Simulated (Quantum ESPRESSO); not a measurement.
# Electron bands of BeTe

BeTe (space group F4̄3m, No. 216), with a = 5.663 Å. The bands below were calculated in Quantum ESPRESSO with the PBE functional (a plane-wave cutoff of 1197 eV). Dots are the computed points. Zero is the top of the valence band.

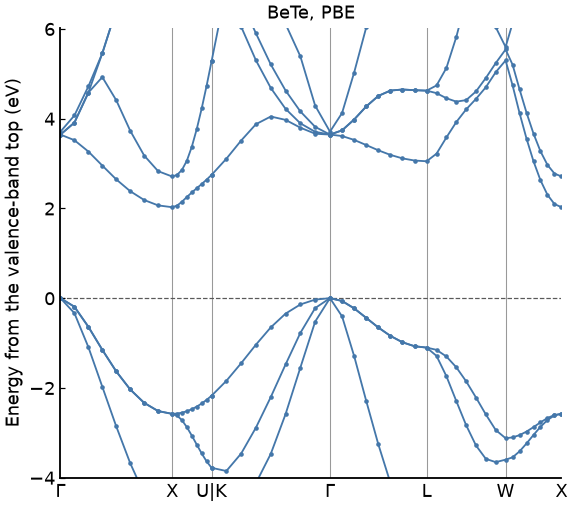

Along this path the valence-band top lies at Γ and the conduction-band bottom at X. That makes an indirect gap of 2.03 eV. Vertical transitions start at 3.64 eV, at Γ. Gaps from PBE tend to fall short of measured ones, often by a third or more. No spin–orbit coupling is included, which for Te changes the bands noticeably.

```
point  highest filled (eV)  lowest empty (eV)  difference (eV)
    Γ                 0.00               3.64             3.64
    X                −2.58               2.03             4.60
    U                −2.17               2.75             4.92
    K                −2.17               2.75             4.92
    L                −1.10               3.05             4.15
    W                −3.12               5.30             8.42
```

Measured cost of this study's runs, whether or not they are used above (Quantum ESPRESSO's pw.x, PBE, BeTe, 2 atoms, cutoff 88 Ry), all on 4 MPI ranks of Arm Neoverse V1, shared host:

| run | k-mesh | wall time |
| --- | --- | --- |
| SCF | 6×6×6 | 7 s |
| bands at fixed density | – | 5.8 s |

Each time is that of one step. Some steps read the files of earlier runs, which need not all be listed here.

[This study's Quantum ESPRESSO runs used version 7.5.]
